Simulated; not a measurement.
## Single-point calculation, with input and output: TiFe

- system: TiFe (Pm-3m, 2 atoms in the cell)
- method: DFT, PBE, plane waves, PAW, no spin polarisation

The structure derives from an entry of the Crystallography Open Database. Figures and captions count atoms from 1; the log counts them from 0 in places.

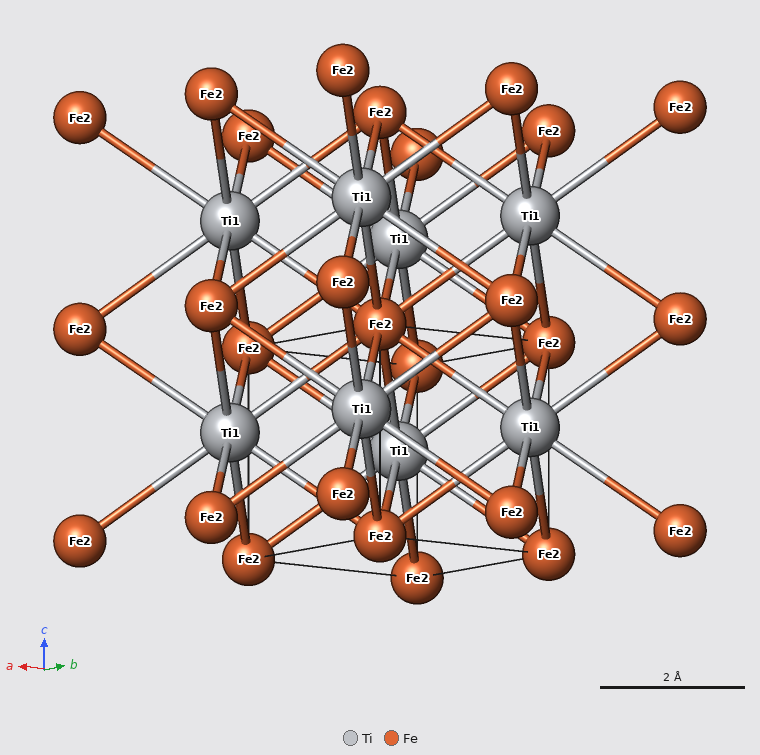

**Figure 1.** The structure (ball-and-stick view of the cell of the calculation, repeated 2 × 2 × 2, seen at an oblique angle; atoms are numbered from 1 in the order of the input).

Input file
```yaml
crystal:
  lattice:
    - [2.9760011225, 0.0, 0.0]
    - [0.0, 2.9760011225, 0.0]
    - [0.0, 0.0, 2.9760011225]
  atoms:
    - { symbol: Ti, position: [0.5, 0.5, 0.5] }
    - { symbol: Fe, position: [0.0, 0.0, 0.0] }
basis:
  ecutwfc: 420
  ecutrho_ratio: 4
kpoints:
  mp_grid: { grid: [18, 18, 18] }
hamiltonian:
  xc: pbe
scf:
  occupations: { method: gaussian, width: 0.05 }
output:
  forces: true
  stress: true
```

Run as:
```bash
dft run input.yaml --threads 4 --pin off --max-ram 9216MiB --backend cpu --events-out ev --progress --plain --runs-dir out
```

Log
```
Engine: dft, aarch64-unknown-linux-gnu
Pseudopotentials: kind: paw
Pseudopotential: Ti, paw, valence charge 12, recommended cutoff 420 eV (normal), Ti.paw
Pseudopotential: Fe, paw, valence charge 16, recommended cutoff 420 eV (normal), Fe.paw
Functional definition: PBE
  parameter kappa = 0.804
  parameter beta = 0.06672455060314922
  exchange = pbe_x(kappa = kappa, mu = beta*pi^2/3)
  correlation = pbe_c(beta = beta)
Crystal: 2 atoms, lattice volume = 26.357 Å³
Basis set: ecut = 420 eV, 485 PW (Γ), exchange–correlation on 40×40×40 points (8 copies of the dense FFT grid, shifted against one another)
Bands: 18, of which v1, the nominal top of the filled ones, is band 14 counted from 1 (13 counted from 0)
Symmetry: 48 space group operations
Space group: Pm-3m (ITA 221), of the structure as read, at distance tolerance 3.0e-5 Å
k-points: 220 of 5832
Non-local potential: Ti, projectors of the file, l = 0: 3, l = 1: 2, l = 2: 3, l = 3: 1
Non-local potential: Fe, projectors of the file, l = 0: 3, l = 1: 2, l = 2: 3, l = 3: 1
PAW form: soft (Blöchl's): semilocal exchange-correlation on the pseudo side does not see the compensation charge
PAW one-centre angular grid: Ti, 590 points (default); XC on 64 Gauss nodes
PAW one-centre angular grid: Fe, 590 points (default); XC on 64 Gauss nodes
Initial density: superposition of atomic densities (neutral atoms: chi_scale 0, normalization atom), corrected by the library's trained network
Initial wavefunctions: pseudopotential atomic-orbital guess
Functional: x = pbe(κ = 0.804, μ = 0.2195149727645171), c = pbe(β = 0.06672455060314922)
SCF iter   1: F=—  HF=-6981.000602 eV  |F-HF|=—  |Δ(HF+E_count)|=         —  Δρ=1.05e-3  dr2=8.03e-5  ethr=1.77e-3  ⟨swp⟩=3.2  Hψ=15195  notcnv=0
preconditioner: auto → none  [metal: Δε(μ)=0.011 eV  Ē_g=3.642 eV  σ=0.050 eV  W_gap=0.12  n_scr=6 (ndim 8)  ℏωp=25.1 eV  f_vac=0.000  D(μ)=0.43/eV (n_scr^D=0)  sad-step TF]
SCF iter   2: F=—  HF=-6981.000895 eV  |F-HF|=—  |Δ(HF+E_count)|=   2.93e-4  Δρ=5.54e-4  dr2=1.76e-5  ethr=2.87e-7  ⟨swp⟩=2.0  Hψ=8837  notcnv=0
SCF iter   3: F=—  HF=-6981.000928 eV  |F-HF|=—  |Δ(HF+E_count)|=   3.28e-5  Δρ=1.33e-4  dr2=3.01e-6  ethr=6.28e-8  ⟨swp⟩=2.0  Hψ=5264  notcnv=0
SCF iter   4: F=—  HF=-6981.000927 eV  |F-HF|=—  |Δ(HF+E_count)|=   6.69e-7  Δρ=6.08e-5  dr2=6.70e-7  ethr=1.07e-8  ⟨swp⟩=2.8  Hψ=6842  notcnv=0
SCF iter   5: F=—  HF=-6981.000927 eV  |F-HF|=—  |Δ(HF+E_count)|=   2.84e-8  Δρ=3.57e-5  dr2=2.27e-7  ethr=2.39e-9  ⟨swp⟩=1.0  Hψ=3953  notcnv=0
SCF iter   6: F=-6981.000927 eV  HF=-6981.000927 eV  |F-HF|=9.83e-10  |Δ(HF+E_count)|=   1.63e-8  Δρ=3.37e-6  dr2=2.07e-9  ethr=3.57e-10  ⟨swp⟩=3.4  Hψ=11274  notcnv=0
SCF 1 converged in 6 iterations: F = -6981.000927 eV  dr2 = 2.07e-9
  greatest PAW one-centre occupation: 1.000 electrons in one spin orbital (limit 2), on the Fe atom at site 1 (counted from 0), in its partial waves of l = 0
SCF converged after 6 iterations
Free energy (F): -6981.000927 eV
Harris-Foulkes:  -6981.000927 eV  (|F-HF|=9.83e-10)
Internal energy: -6981.000377 eV  (E = F + TS)
E sigma→0 (E₀):  -6981.000652 eV
Entropy (-TS):   -0.000551 eV (-0.275 meV/atom)
Fermi energy:    16.990247 eV
--- Per-component energies (eV) ---
  E_band       = -353.988733
  E_kinetic    = 628.359714
  E_local      = -2961.322098  (includes V_loc(G=0)·N_el)
  E_nonlocal   = 221.090529
  E_hartree    = 1250.876146
  E_xc         = -217.235111
  E_vxc        = -276.272932  (∫ρ·V_xc dr)
  E_paw        = -2412.061568  (= ΣΔE_a)
  E_vpaw       = -467.595094  (= ΣTr[D̂ρ^β])
  E_aug_tail   = 0.000892  (compensation charges beyond the density's cutoff)
  E_ewald      = -3490.708881
  E_smearing   = -0.000551  (= −TS)
  E_closure    = 0.000000  (closes the sum)
  Σ components = -6981.000927   (vs F -6981.000927, Δ=0.00e0)
--- Forces (eV/Å), atoms counted from 1 ---
  atom   1  Ti     0.00000000     0.00000000     0.00000000
  atom   2  Fe    -0.00000000     0.00000000     0.00000000
  max |Σ_I F_I| component: 2.93e-29 eV/Å
--- Stress (GPa, compression-positive) ---
       -4.022491      -0.000000       0.000000
        0.000000      -4.022491       0.000000
        0.000000       0.000000      -4.022491
  P = ⅓ Tr σ = -4.0225 GPa (-40.225 kbar)
```

Results in brief

| quantity | value |
| --- | --- |
| outcome | converged |
| space group (tolerance 0.01 Å) | Pm-3m (221) |
| electrons treated | 28 |
| free energy | −6981.0009 eV |
| Fermi energy | 16.990 eV |
| pressure | −4.02 GPa |
| largest force (length of the vector) | under 0.001 eV/Å |
| hardware | 4 threads of Arm Neoverse V1, 112 GiB of memory available, shared host |
| wall time | 1.4 s (CPU time 5.1 s) |
| peak memory | 0.39 GiB |

Notes

Settings chosen away from the usual ones: kpoints.mp_grid.grid = [18, 18, 18]. The run has no spin polarisation, so a magnetic state may lie lower.
